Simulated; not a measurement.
**AlMgH (triplet): wB97M-V, B2PLYP over vertical spin and charge gaps, def2-QZVPP**

Aim: run AlMgH (triplet) with these functionals over vertical spin and charge gaps, and hold them against the top wave-function level at the same points.

Program: an electronic-structure code, Gaussian basis. Level of theory: def2-QZVPP, all electrons in the functionals, frozen cores in the correlation of double hybrids and RPA. These are calculated values, not measurements.

The runs, in order: wB97M-V, B2PLYP, at charge 0, triplet; charge 0, singlet; charge 0, quintet; charge 1, doublet; charge 1, quartet.

2 further runs of the same task are left out: 2 set aside as unsound or not needed.

## (1) The geometry

The geometry is a PBE0/def2-TZVP stationary point (not a proven minimum).

3 atoms, charge 0, spin multiplicity 3.

Atoms are counted from 1 here; the program's logs count them from 0.

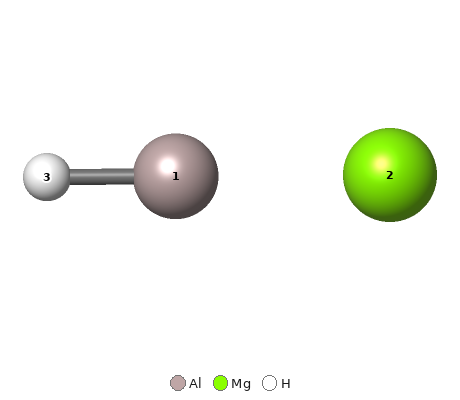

The structure; aluminium light grey, magnesium green, hydrogen white; atoms are numbered from 1 in the order of the file.

No dispersion term is added; wB97M-V holds VV10 nonlocal correlation.

The geometry shown and the zero of energy belong to the point charge 0, triplet. The yardstick, UCCSD(T), and other wave-function levels (R restricted, U unrestricted, valence and pair active spaces) come from earlier runs.

## (2) wB97M-V, charge 0, triplet

The input, in.yaml:

```yaml
crystal:
  periodic: [false, false, false]
  atoms:
    - {symbol: Al, position_ang: [0.000000, 0.000000, 0.356700]}
    - {symbol: Mg, position_ang: [0.000000, 0.000000, -2.319100]}
    - {symbol: H, position_ang: [0.000000, 0.000000, 1.962400]}
basis:
  gaussian: {orbitals: "def2-QZVPP.json"}
magnetization: {spin_polarized: true, initial_magnetization: 2}
hamiltonian: {xc: {name: wB97M-V}}
output: {orbitals: {seedname: orbitals}}
```

Command:

```
$ dft run in.yaml --threads 1 --pin off --events-out ev --progress --plain --max-ram 2393MiB
```

What it wrote:

```text
Functional definition: wB97M-V
  name "wB97M-V"
  cite "Mardirossian & Head-Gordon, J. Chem. Phys. 144, 214110 (2016) doi:10.1063/1.4952647"
  cite "Becke, J. Chem. Phys. 107, 8554 (1997) doi:10.1063/1.475007"
  cite "Vydrov & Van Voorhis, J. Chem. Phys. 133, 244103 (2010) doi:10.1063/1.3521275"
  # Of w^i u^j: cxij and so on, Table III.
  parameter omega = 0.3/bohr
  parameter cx = 0.15
  parameter cx01 = 1.007
  parameter cx10 = 0.259
  parameter css00 = 0.443
  parameter css04 = -1.437
  parameter css10 = -4.535
  parameter css20 = -3.390
  parameter css43 = 4.278
  parameter cos00 = 1.000
  parameter cos10 = 1.358
  parameter cos20 = 2.924
  parameter cos21 = -8.812
  parameter cos60 = -1.390
  parameter cos61 = 9.142
  parameter b = 6.0
  parameter c = 0.01
  gx(w, u) = 1 - cx + cx01*u + cx10*w
  gss(w, u) = css00 + css04*u^4 + css10*w + css20*w^2 + css43*w^4*u^3
  gos(w, u) = cos00 + cos10*w + (cos20 + cos21*u)*w^2 + (cos60 + cos61*u)*w^6
  exchange = spin_sum(e_x_unif_sr(omega)*gx(b97_w, b97_u_x)) + cx*exact_x_sr(omega) + exact_x_lr(omega)
  correlation = spin_sum(e_c_pw_mod_same_spin*gss(b97_w, b97_u_same))
      + integral(e_c_pw_mod_opposite_spin*gos(b97_w_opposite, b97_u_opposite)) + vv10(b, c)
796 factors; their error is unknown
213 factors; integrals over basis functions are off by at most 3.9e-5 eV
mean field evaluation 1: about -12053.7037 eV, gradient 8.0e0 eV
mean field evaluation 2: about -12054.4173 eV, gradient 3.4e0 eV
mean field evaluation 4: about -12054.5696 eV, gradient 5.4e-1 eV
mean field evaluation 8: about -12054.5908 eV, gradient 4.6e-2 eV
mean field evaluation 16: about -12054.6175 eV, gradient 1.1e-3 eV
mean field -12054.61749368 eV, -442.9990219797 hartree, gradient 7.3e-5 eV, S^2 2.005553; 1 other end points of the search recorded, 0 dependent functions left out
reference -12054.61753997 eV, -442.9990236806 hartree; 14, 12 occupied and 149, 151 virtual orbitals, 796 factors
Total energy: -12054.61753997 eV, -442.9990236806 hartree
```

Run time: 22 s. Hardware: 1 thread of Arm Neoverse V1, shared host; peak memory 0.45 GiB.

From the report: ⟨S²⟩ of the determinant 2.006 (pure triplet: 2.00).

## (3) wB97M-V, charge 0, singlet

Changes to in.yaml since step 2:

```diff
@@ -8,3 +8,3 @@
   gaussian: {orbitals: "def2-QZVPP.json"}
-magnetization: {spin_polarized: true, initial_magnetization: 2}
+magnetization: {spin_polarized: true, initial_magnetization: 0}
 hamiltonian: {xc: {name: wB97M-V}}
```

The command is unchanged.

What it wrote:

```text
Functional definition: wB97M-V
  name "wB97M-V"
  cite "Mardirossian & Head-Gordon, J. Chem. Phys. 144, 214110 (2016) doi:10.1063/1.4952647"
  cite "Becke, J. Chem. Phys. 107, 8554 (1997) doi:10.1063/1.475007"
  cite "Vydrov & Van Voorhis, J. Chem. Phys. 133, 244103 (2010) doi:10.1063/1.3521275"
  # Of w^i u^j: cxij and so on, Table III.
  parameter omega = 0.3/bohr
  parameter cx = 0.15
  parameter cx01 = 1.007
  parameter cx10 = 0.259
  parameter css00 = 0.443
  parameter css04 = -1.437
  parameter css10 = -4.535
  parameter css20 = -3.390
  parameter css43 = 4.278
  parameter cos00 = 1.000
  parameter cos10 = 1.358
  parameter cos20 = 2.924
  parameter cos21 = -8.812
  parameter cos60 = -1.390
  parameter cos61 = 9.142
  parameter b = 6.0
  parameter c = 0.01
  gx(w, u) = 1 - cx + cx01*u + cx10*w
  gss(w, u) = css00 + css04*u^4 + css10*w + css20*w^2 + css43*w^4*u^3
  gos(w, u) = cos00 + cos10*w + (cos20 + cos21*u)*w^2 + (cos60 + cos61*u)*w^6
  exchange = spin_sum(e_x_unif_sr(omega)*gx(b97_w, b97_u_x)) + cx*exact_x_sr(omega) + exact_x_lr(omega)
  correlation = spin_sum(e_c_pw_mod_same_spin*gss(b97_w, b97_u_same))
      + integral(e_c_pw_mod_opposite_spin*gos(b97_w_opposite, b97_u_opposite)) + vv10(b, c)
796 factors; their error is unknown
213 factors; integrals over basis functions are off by at most 3.9e-5 eV
mean field evaluation 1: about -12054.1459 eV, gradient 7.5e0 eV
mean field evaluation 2: about -12054.6473 eV, gradient 2.3e0 eV
mean field evaluation 4: about -12054.6815 eV, gradient 1.6e-1 eV
mean field evaluation 8: about -12054.7085 eV, gradient 1.4e-2 eV
mean field evaluation 16: about -12054.7085 eV, gradient 2.6e-5 eV
mean field evaluation 32: about -12054.1459 eV, gradient 7.5e0 eV
mean field -12054.71566956 eV, -443.0026298766 hartree, gradient 2.9e-6 eV, S^2 0.233401; 6 other end points of the search recorded, 0 dependent functions left out
reference -12054.71572099 eV, -443.0026317665 hartree; 13, 13 occupied and 150, 150 virtual orbitals, 796 factors
Total energy: -12054.71572099 eV, -443.0026317665 hartree
```

Wall time 73 s (1 thread of Arm Neoverse V1, shared host); peak memory 0.58 GiB.

From the report: ⟨S²⟩ of the determinant 0.233 (pure singlet: 0.00).

From charge 0, triplet: -0.098 eV.

## (4) wB97M-V, charge 0, quintet

Changes to in.yaml since step 3:

```diff
@@ -8,3 +8,3 @@
   gaussian: {orbitals: "def2-QZVPP.json"}
-magnetization: {spin_polarized: true, initial_magnetization: 0}
+magnetization: {spin_polarized: true, initial_magnetization: 4}
 hamiltonian: {xc: {name: wB97M-V}}
```

Launched as before.

What it wrote:

```text
Functional definition: wB97M-V
  name "wB97M-V"
  cite "Mardirossian & Head-Gordon, J. Chem. Phys. 144, 214110 (2016) doi:10.1063/1.4952647"
  cite "Becke, J. Chem. Phys. 107, 8554 (1997) doi:10.1063/1.475007"
  cite "Vydrov & Van Voorhis, J. Chem. Phys. 133, 244103 (2010) doi:10.1063/1.3521275"
  # Of w^i u^j: cxij and so on, Table III.
  parameter omega = 0.3/bohr
  parameter cx = 0.15
  parameter cx01 = 1.007
  parameter cx10 = 0.259
  parameter css00 = 0.443
  parameter css04 = -1.437
  parameter css10 = -4.535
  parameter css20 = -3.390
  parameter css43 = 4.278
  parameter cos00 = 1.000
  parameter cos10 = 1.358
  parameter cos20 = 2.924
  parameter cos21 = -8.812
  parameter cos60 = -1.390
  parameter cos61 = 9.142
  parameter b = 6.0
  parameter c = 0.01
  gx(w, u) = 1 - cx + cx01*u + cx10*w
  gss(w, u) = css00 + css04*u^4 + css10*w + css20*w^2 + css43*w^4*u^3
  gos(w, u) = cos00 + cos10*w + (cos20 + cos21*u)*w^2 + (cos60 + cos61*u)*w^6
  exchange = spin_sum(e_x_unif_sr(omega)*gx(b97_w, b97_u_x)) + cx*exact_x_sr(omega) + exact_x_lr(omega)
  correlation = spin_sum(e_c_pw_mod_same_spin*gss(b97_w, b97_u_same))
      + integral(e_c_pw_mod_opposite_spin*gos(b97_w_opposite, b97_u_opposite)) + vv10(b, c)
796 factors; their error is unknown
213 factors; integrals over basis functions are off by at most 3.9e-5 eV
mean field evaluation 1: about -12050.0766 eV, gradient 9.7e0 eV
mean field evaluation 2: about -12051.2159 eV, gradient 6.6e0 eV
mean field evaluation 4: about -12051.6482 eV, gradient 8.8e-1 eV
mean field evaluation 8: about -12051.7062 eV, gradient 6.4e-2 eV
mean field evaluation 16: about -12051.7331 eV, gradient 2.3e-4 eV
mean field -12051.73314365 eV, -442.8930240710 hartree, gradient 6.8e-5 eV, S^2 6.002038; 0 other end points of the search recorded, 0 dependent functions left out
reference -12051.73318907 eV, -442.8930257402 hartree; 15, 11 occupied and 148, 152 virtual orbitals, 796 factors
Total energy: -12051.73318907 eV, -442.8930257402 hartree
```

Run time: 17 s. Hardware: 1 thread of Arm Neoverse V1, shared host; peak memory 0.45 GiB.

From the report: ⟨S²⟩ of the determinant 6.002 (pure quintet: 6.00).

From charge 0, triplet: +2.884 eV.

## (5) wB97M-V, charge 1, doublet

Changes to in.yaml since step 4:

```diff
@@ -8,3 +8,4 @@
   gaussian: {orbitals: "def2-QZVPP.json"}
-magnetization: {spin_polarized: true, initial_magnetization: 4}
+total_charge: 1
+magnetization: {spin_polarized: true, initial_magnetization: 1}
 hamiltonian: {xc: {name: wB97M-V}}
```

The command is unchanged.

What it wrote:

```text
Functional definition: wB97M-V
  name "wB97M-V"
  cite "Mardirossian & Head-Gordon, J. Chem. Phys. 144, 214110 (2016) doi:10.1063/1.4952647"
  cite "Becke, J. Chem. Phys. 107, 8554 (1997) doi:10.1063/1.475007"
  cite "Vydrov & Van Voorhis, J. Chem. Phys. 133, 244103 (2010) doi:10.1063/1.3521275"
  # Of w^i u^j: cxij and so on, Table III.
  parameter omega = 0.3/bohr
  parameter cx = 0.15
  parameter cx01 = 1.007
  parameter cx10 = 0.259
  parameter css00 = 0.443
  parameter css04 = -1.437
  parameter css10 = -4.535
  parameter css20 = -3.390
  parameter css43 = 4.278
  parameter cos00 = 1.000
  parameter cos10 = 1.358
  parameter cos20 = 2.924
  parameter cos21 = -8.812
  parameter cos60 = -1.390
  parameter cos61 = 9.142
  parameter b = 6.0
  parameter c = 0.01
  gx(w, u) = 1 - cx + cx01*u + cx10*w
  gss(w, u) = css00 + css04*u^4 + css10*w + css20*w^2 + css43*w^4*u^3
  gos(w, u) = cos00 + cos10*w + (cos20 + cos21*u)*w^2 + (cos60 + cos61*u)*w^6
  exchange = spin_sum(e_x_unif_sr(omega)*gx(b97_w, b97_u_x)) + cx*exact_x_sr(omega) + exact_x_lr(omega)
  correlation = spin_sum(e_c_pw_mod_same_spin*gss(b97_w, b97_u_same))
      + integral(e_c_pw_mod_opposite_spin*gos(b97_w_opposite, b97_u_opposite)) + vv10(b, c)
796 factors; their error is unknown
213 factors; integrals over basis functions are off by at most 3.9e-5 eV
mean field evaluation 1: about -12047.9633 eV, gradient 9.7e0 eV
mean field evaluation 2: about -12048.8844 eV, gradient 3.2e0 eV
mean field evaluation 4: about -12049.0022 eV, gradient 4.9e-1 eV
mean field evaluation 8: about -12049.0426 eV, gradient 1.2e-1 eV
mean field evaluation 16: about -12049.0430 eV, gradient 4.2e-5 eV
mean field -12049.04295325 eV, -442.7941613974 hartree, gradient 4.2e-5 eV, S^2 0.754234; 1 other end points of the search recorded, 0 dependent functions left out
reference -12049.04300956 eV, -442.7941634668 hartree; 13, 12 occupied and 150, 151 virtual orbitals, 796 factors
Total energy: -12049.04300956 eV, -442.7941634668 hartree
```

Wall time 18 s (1 thread of Arm Neoverse V1, shared host); peak memory 0.45 GiB.

From the report: ⟨S²⟩ of the determinant 0.754 (pure doublet: 0.75).

From charge 0, triplet: +5.575 eV.

## (6) wB97M-V, charge 1, quartet

Changes to in.yaml since step 5:

```diff
@@ -9,3 +9,3 @@
 total_charge: 1
-magnetization: {spin_polarized: true, initial_magnetization: 1}
+magnetization: {spin_polarized: true, initial_magnetization: 3}
 hamiltonian: {xc: {name: wB97M-V}}
```

Launched as before.

What it wrote:

```text
Functional definition: wB97M-V
  name "wB97M-V"
  cite "Mardirossian & Head-Gordon, J. Chem. Phys. 144, 214110 (2016) doi:10.1063/1.4952647"
  cite "Becke, J. Chem. Phys. 107, 8554 (1997) doi:10.1063/1.475007"
  cite "Vydrov & Van Voorhis, J. Chem. Phys. 133, 244103 (2010) doi:10.1063/1.3521275"
  # Of w^i u^j: cxij and so on, Table III.
  parameter omega = 0.3/bohr
  parameter cx = 0.15
  parameter cx01 = 1.007
  parameter cx10 = 0.259
  parameter css00 = 0.443
  parameter css04 = -1.437
  parameter css10 = -4.535
  parameter css20 = -3.390
  parameter css43 = 4.278
  parameter cos00 = 1.000
  parameter cos10 = 1.358
  parameter cos20 = 2.924
  parameter cos21 = -8.812
  parameter cos60 = -1.390
  parameter cos61 = 9.142
  parameter b = 6.0
  parameter c = 0.01
  gx(w, u) = 1 - cx + cx01*u + cx10*w
  gss(w, u) = css00 + css04*u^4 + css10*w + css20*w^2 + css43*w^4*u^3
  gos(w, u) = cos00 + cos10*w + (cos20 + cos21*u)*w^2 + (cos60 + cos61*u)*w^6
  exchange = spin_sum(e_x_unif_sr(omega)*gx(b97_w, b97_u_x)) + cx*exact_x_sr(omega) + exact_x_lr(omega)
  correlation = spin_sum(e_c_pw_mod_same_spin*gss(b97_w, b97_u_same))
      + integral(e_c_pw_mod_opposite_spin*gos(b97_w_opposite, b97_u_opposite)) + vv10(b, c)
796 factors; their error is unknown
213 factors; integrals over basis functions are off by at most 3.9e-5 eV
mean field evaluation 1: about -12044.2139 eV, gradient 1.0e1 eV
mean field evaluation 2: about -12045.3227 eV, gradient 5.9e0 eV
mean field evaluation 4: about -12045.5513 eV, gradient 5.7e-1 eV
mean field evaluation 8: about -12045.5732 eV, gradient 6.2e-2 eV
mean field evaluation 16: about -12045.5999 eV, gradient 1.6e-4 eV
mean field -12045.59991624 eV, -442.6676321209 hartree, gradient 6.2e-5 eV, S^2 3.755376; 1 other end points of the search recorded, 0 dependent functions left out
reference -12045.59997168 eV, -442.6676341585 hartree; 14, 11 occupied and 149, 152 virtual orbitals, 796 factors
Total energy: -12045.59997168 eV, -442.6676341585 hartree
```

Wall time 19 s (1 thread of Arm Neoverse V1, shared host); peak memory 0.45 GiB.

From the report: ⟨S²⟩ of the determinant 3.755 (pure quartet: 3.75).

From charge 0, triplet: +9.018 eV.

(Continued in part 2 of 2.)
